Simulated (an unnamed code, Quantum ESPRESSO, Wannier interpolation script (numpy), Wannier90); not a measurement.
# MnAu: Hall conductivities by two programs, part 2 of 2

Aim: run one cell of MnAu through two programs and see how far the Hall conductivities agree.

unnamed code, and Quantum ESPRESSO with Wannier90; PBE, plane waves, spinors with spin–orbit coupling; Wannier interpolation.

So far. Step 4 (Berry-phase sums): On the meshes from coarse to fine the spin Hall component z:xy at 300 K reads 107, 102 and 100 (hbar/e) S/cm. The last step changes it by about 2 %, so at the Fermi energy the sum has settled for this model. Step 5 (SCF on spinors, Quantum ESPRESSO): The run ends ferromagnetic, in the typed pattern.

## 7. Overlaps, projections and spin matrices

Level of this step: PBE plane-wave DFT on spinors with spin-orbit coupling, PseudoDojo norm-conserving fully relativistic potentials; Wannier functions (Quantum ESPRESSO).

Overlaps between neighbouring points give spreads and the position operator; the spin matrices serve the spin current.

pw2wan.in reads:

```
&inputpp
  outdir = './tmp', prefix = 'w', seedname = 'w'
  write_mmn = .true., write_amn = .true., write_spn = .true., spn_formatted = .true.
/
```

On the command line:

```console
> OMP_NUM_THREADS=1 mpirun -n 2 pw2wannier90.x -in pw2wan.in > pw2wannier90.out
```

Log:

```text
[excerpt: banner, timings and solver notes left out]
[banner, memory and clock lines left out]
     Reading nscf_save data
     ./tmp/w.save/
     IMPORTANT: XC functional enforced from input :
     Exchange-correlation= PBE
                           (   1   4   3   4   0   0   0)
     Any further DFT definition will be discarded
     Please, verify this is what you really want
     Reading collected, re-writing distributed wavefunctions
      Spin CASE ( non-collinear )
  Wannier mode is: standalone
  -----------------
  *** Reading nnkp
  -----------------
[...]
0.500000    0.500000    0.500000  1  1  1    1.000000
[... cut ...]
  *** Compute  A projections
  Number of local k points =       64
  AMN calculated
  ---------------
  *** Compute  M
  ---------------
  Number of local k points =       64
  MMN calculated
  ------------------
  *** Compute  Spin
  ------------------
  Number of local k points =       64
  SPIN calculated
  *** Orbital terms are not computed
  *** SHC terms are not computed
  ----------------
  *** Write bands
  ----------------
  *** Plot info is not printed
  *** Parity info is not printed
  ------------
  *** Stop pp
  ------------
     Internal routines:
     Internal routines:
```

## 8. Subspace and localisation

Wannier90 first disentangles the subspace, then fixes the gauge.

w.win reads:

```
num_wann = 36
num_bands = 74
exclude_bands = 1-16
dis_win_max = 56.47
dis_froz_max = 20.54
dis_num_iter = 200
dis_conv_tol = 1e-7
dis_mix_ratio = 0.8
num_iter = 200
conv_tol = 1e-6
conv_window = 4
num_print_cycles = 50
guiding_centres = true
spinors = true
spn_formatted = true
write_u_matrices = true
begin projections
f=0.500000,0.500000,0.500000:s;p;d
f=0.000000,0.000000,0.000000:s;p;d
end projections
begin unit_cell_cart
ang
 3.20775807 0.00000000 0.00000000
 0.00000000 3.20775807 0.00000000
 0.00000000 0.00000000 3.20775807
end unit_cell_cart
begin atoms_frac
Mn 0.50000000 0.50000000 0.50000000
Au 0.00000000 0.00000000 0.00000000
end atoms_frac
mp_grid = 4 4 4
begin kpoints
 0.0000000000 0.0000000000 0.0000000000
 0.0000000000 0.0000000000 0.2500000000
 0.0000000000 0.0000000000 0.5000000000
 ... (the rest of the uniform mesh)
end kpoints
```

On the command line:

```console
> OMP_NUM_THREADS=1 mpirun -n 2 wannier90.x w > wannier90.out
```

Log:

```text
[excerpt: banners, tables of k-points and intermediate centres left out]
                                    SYSTEM
                                    ------
                              Lattice Vectors (Ang)
                    a_1     3.207758   0.000000   0.000000
                    a_2     0.000000   3.207758   0.000000
                    a_3     0.000000   0.000000   3.207758
                   Unit Cell Volume:      33.00691  (Ang^3)
                        Reciprocal-Space Vectors (Ang^-1)
                    b_1     1.958747   0.000000   0.000000
[...]
 All done: wannier90 exiting
```

This step gave:

```yaml
gauge_invariant_spread: 25.17 Å²
diagonal_spread: 0.002550 Å²
off_diagonal_spread: 5.687 Å²
total_spread: 30.86 Å²
```

Interpolated by postw90 (geninterp) along a path through the zone, the model misses the run's bands near the Fermi energy by 26 meV r.m.s. (171 meV at most).

## 9. Interpolation on dense meshes

The same sums are made on Wannier90's model.

A script takes Wannier90's subspace and gauge as they are, with no iterations of its own, and reads the exact spin matrices. Pairs of states closer than 0.02 eV are damped in the spin and orbital sums (the key broadening serves the optics alone). Meshes are rounded to multiples of the Wannier mesh, and the results are averaged over the point group, which imposes its zeros and equalities. The key l_leaves_out drops the listed p shells from the orbital operator. Vectors are given as (σ_yz, σ_zx, σ_xy). The axis is that of the majority spin, which the programs print as a positive magnetization (up less down electrons); the magnetic moment of electrons points against their spin, so papers that count along it give the other sign.

berry.in reads:

```
seed = w
model = wannier90
reduce_mesh = true
fermi_energy = 17.53857
temperature = 300
threads = 2
electrons = 18
moments = -0.000 -0.000 4.061  0.000 -0.000 0.132
meshes = 20 20 20  44 44 44  64 64 64
outer_window = 8.03 56.47
frozen_window = 8.03 20.54
l_leaves_out = 2 5  # p shells of the metals
broadening = 0.05
plane = -0.5 -0.5 -0.0  1 0 0  0 1 0
plane_points = 61
node_window = 0.2
node_mesh = 14
```

On the command line:

```console
> python berry.py berry.in
```

Log:

```text
Wannier interpolation of Berry-phase quantities

 bands 74, functions 36, k-points 64 (4 4 4), neighbours 6
 states in the outer window: 65 to 73; frozen: 20 to 25
 subspace: Omega_I = 25.1696 A^2 [...]; least singular value of the projections 2.03e-01; [...]; share on the trial orbitals 0.9901
 total spread 30.8587 A^2
   n      centre (A)                     spread (A^2)
   1    0.9522    1.6009    1.5997     0.9293
   2    0.9035    1.6045    1.6059     0.9709
   3    1.6000    1.6022    2.2557     0.9299
   4    1.6020    1.6049    0.9033     0.9709
   5    2.2557    1.6060    1.6072     0.9294
   6    2.3043    1.6035    1.6022     0.9709
[...]
sums are averaged over 16 operations of the point group (8 with time reversal)
 Fermi level of the model for 18 electrons at 300 K: 17.5243 eV (-14 meV from the typed one)
 model ready after 6 s

 anomalous Hall conductivity at the Fermi level (S/cm)
   mesh            T = 0: yz          zx          xy    |  T: yz          zx          xy       seconds   points summed
   20   20   20          0.0         0.0      -211.0  |         0.0         0.0      -200.7       9.5      8000
   44   44   44          0.0         0.0      -374.5  |         0.0         0.0      -227.6       9.6      8064
   64   64   64          0.0         0.0      -236.4  |         0.0         0.0      -246.5      30.2     25920
 mesh 20 20 20: spin Hall z:xy x:yz y:zx     116.7     385.6     -86.7; orbital     720.2     799.4     765.6; Nernst   0.000   0.000  -1.276
 mesh 44 44 44: spin Hall z:xy x:yz y:zx      81.0     249.8    -138.8; orbital     726.4     787.6     756.4; Nernst   0.000   0.000   0.406
 mesh 64 64 64: spin Hall z:xy x:yz y:zx     107.9     225.4    -116.9; orbital     717.9     796.3     761.0; Nernst   0.000   0.000  -0.570
 largest part removed by the averaging on the shifted mesh 20 20 20 (noise of model and mesh): ahc 41, shc 97, ohc 21

 at the Fermi level, T = 300 K: states below 18.000, density of states 1.028 /eV a cell
 anomalous Nernst conductivity yz zx xy (A/(m K)):     0.000     0.000    -0.570
 plasma energies xx yy zz (eV):    6.886    6.886    6.972
 spin moment of the model (muB):    0.000    0.000    4.188
 orbital moment about the atoms (muB):   0.0000   0.0000   0.0329
 spin Hall conductivity ((hbar/e) S/cm); rows current, columns field
   x         0.0        0.0        0.0
             0.0        0.0      225.4
             0.0      116.9        0.0
   y         0.0        0.0     -225.4
             0.0        0.0        0.0
          -116.9        0.0        0.0
   z         0.0      107.9        0.0
          -107.9        0.0        0.0
             0.0        0.0        0.0
 orbital (atom-centred) Hall conductivity ((hbar/e) S/cm); rows current, columns field
   x         0.0        0.0        0.0
             0.0        0.0      796.3
             0.0     -761.0        0.0
   y         0.0        0.0     -796.3
             0.0        0.0        0.0
           761.0        0.0        0.0
   z         0.0      717.9        0.0
          -717.9        0.0        0.0
             0.0        0.0        0.0
[...]
curvature map on 61 x 61 points: largest |Omega| x y z (A^2)        0.5        0.5       72.5

 touching points of neighbouring bands within 0.2 eV: 12 found (4 s; the search isn't exhaustive)
    k (fractional)              lower band  E-EF (eV)  Chern number
   0.3339   0.3348   0.3527       18      -0.037 line or unresolved
   0.3412  -0.3257   0.3544       18      -0.037       +1
  -0.3449   0.3211   0.3550       18      -0.038       +1
   0.3753  -0.3747   0.2645       18      -0.068 line or unresolved
  -0.3814   0.3813   0.2489       18      -0.086 line or unresolved
   0.4015   0.4071   0.0000       19      -0.031 line or unresolved
   0.4072   0.4013   0.0000       19      -0.030 line or unresolved
   0.3808   0.3748  -0.2580       18      -0.074 line or unresolved
   0.3497   0.3144  -0.3565       18      -0.040       -1
   0.3586   0.1671   0.5000       18       0.040 line or unresolved
   0.1996   0.3342  -0.5000       18       0.128 line or unresolved
  -0.3952  -0.4086   0.0000       19      -0.005 line or unresolved

 done after 64 s
```

It took 65 s on 2 threads; peak memory 0.36 GiB.

The model follows the run's bands within 1.5 eV of the Fermi energy to 26 meV r.m.s. and 171 meV at worst, inside the 50 and 400 meV that were set as limits.

On the meshes from coarse to fine the Hall conductivity along the spin axis at 300 K reads -201, -228 and -246 S/cm. The last step changes it by about 8 %, in the same direction as the step before and not much less, so it is still drifting.

On the meshes from coarse to fine the spin Hall component z:xy at 300 K reads 117, 81 and 108 (hbar/e) S/cm. The last step changes it by about 25 %, so the sum is not converged.

## 10. Side by side

Potentials: norm-conserving in the unnamed code, norm-conserving in Quantum ESPRESSO (the same PseudoDojo files). Cutoffs 1040 and 1115.7 eV, self-consistent meshes 7×7×7 and 7×7×7, smearing 0.05 and 0.05 eV.

```csv
quantity,unnamed code,Quantum ESPRESSO
Hall conductivity along the spin axis (S/cm),-223,-246
spin Hall conductivity ((hbar/e) S/cm),100,108
"miss along the path near the Fermi energy, r.m.s. (eV)",0.02247,0.0263
```

The runs together. Table of anomalous Hall conductivity by shift of the Fermi energy, zero at the neutral filling:

```
shift of the Fermi energy (eV)  unnamed (S/cm)  Quantum ESPRESSO (S/cm)
                          -1.4            467                      376
                          -1.2            320                      442
                          -1.0            3.4                     10.2
                          -0.8           -209                     -196
                          -0.6           -286                     -294
                          -0.4           -394                     -384
                          -0.2           -339                     -469
                           0.0           -223                     -246
                           0.2          -96.5                     -116
                           0.4           -287                     -287
                           0.6           -376                     -310
                           0.8           -394                     -404
                           1.0            131                      167
                           1.2            169                      201
                           1.4            230                      317
```

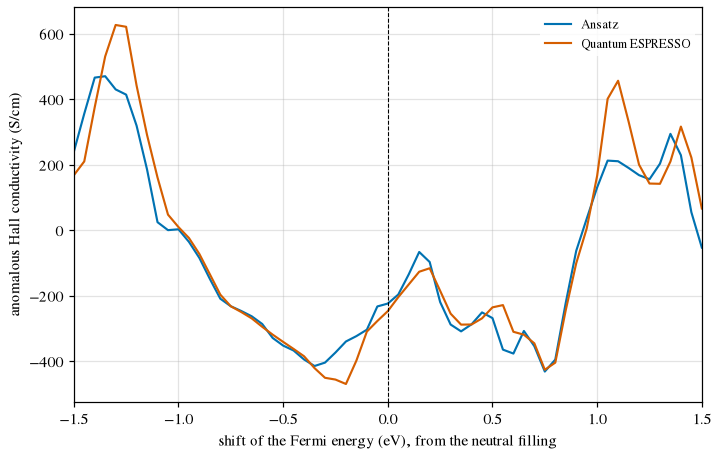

Anomalous Hall conductivity against shift of the Fermi energy.

## 11. Size in conductance quanta

The volume an atom is 16.50 Å³, and its cube root, d = 2.55 Å, serves as a length scale. One conductance quantum over that length gives (e²/h)/d = 3.874×10⁻⁵ S / 2.55×10⁻⁸ cm = 1519 S/cm. The computed -246 S/cm is -0.16 of that. For a sample with a resistivity of 50 μΩ cm (σ = 2×10⁴ S/cm, a value assumed for the example) the Hall angle would be -246/20000 = -1.2 %.

## 12. What came out

| Quantity | Value |
| --- | --- |
| Hall conductivity along the spin axis, the unnamed code | -223 S/cm |
| Hall conductivity along the spin axis, Quantum ESPRESSO | -246 S/cm |
| spin Hall conductivity, the unnamed code | 100 (hbar/e) S/cm |
| spin Hall conductivity, Quantum ESPRESSO | 108 (hbar/e) S/cm |

The Hall conductivities, -223 and -246, differ by 9.3 % of the larger, about the size of the last mesh step (19). The spin Hall conductivities, 100 and 108, differ by 7.4 % of the larger, which lies inside the last mesh step of the sums (27), so no difference between the programs is shown. In doubt for the unnamed code: the spin Hall value (on the coarsest mesh the averaging over the point group removed a part that isn't small against it). A shift of the Fermi energy by ±0.1 eV moves the largest component of the unnamed-code model between -303 and -134 S/cm, so doping, disorder or another functional can change it much. Leaving out the off-diagonal position elements (the tight-binding limit) moves the Hall vector by 7.6 %. In doubt for Quantum ESPRESSO: the spin Hall value (not converged in the mesh; on the coarsest mesh the averaging over the point group removed a part that isn't small against it). Over the scan the two curves (xy) lie furthest apart at a shift of 1.10 eV (211 against 457), which is 39 % of the larger curve's peak. Both models are summed by one script on like meshes, so this tests the states and the Wannier functions, not the sum. The spin operators differ too: projected for the unnamed code, exact for Quantum ESPRESSO. postw90, at 0 K, on coarse meshes and at the typed Fermi energy, gives a Hall vector of (-17, 12, -404) S/cm on 12×12×12 and a spin Hall component z:xy of 55.6 on 12×12×12; sums at 0 K on such meshes scatter widely, and this one lies far from the dense value. The self-consistent runs give net moments of 4.31 and 4.31 μB a cell. In the results only the spin Hall component with the spin along the moments is given; where spin–orbit splittings are small, it also hangs on the damping of close pairs (0.02 eV here). Only the intrinsic part is computed; wherever there are carriers, scattering adds side-jump and skew parts of either sign. The typed magnetic state was kept; it was not shown to be the lowest, and a real sample may order otherwise. The cell comes from a database of computed structures and need not be a phase that has been made.

[Logs and program files are shortened in this print: banners, set-up blocks, solver, clock and traceback lines can be left out without a mark of their own.]

[Logs are printed without paths, hosts, clocks, repeated set-up lines and the standing remarks that a program may print on its own settings, such as how far it seeks lower states.]

[Hosts, paths, dates, database ids (printed as entryN), source tags and the programs' standing remarks are cut or masked in the printed files.]

[Where a cell is said to come from a database of computed structures, the database is the Materials Project.]

[Lattice constants of own cells that a recipe calls measured were typed without a cited source.]

[This study's Quantum ESPRESSO runs used version 7.5.]
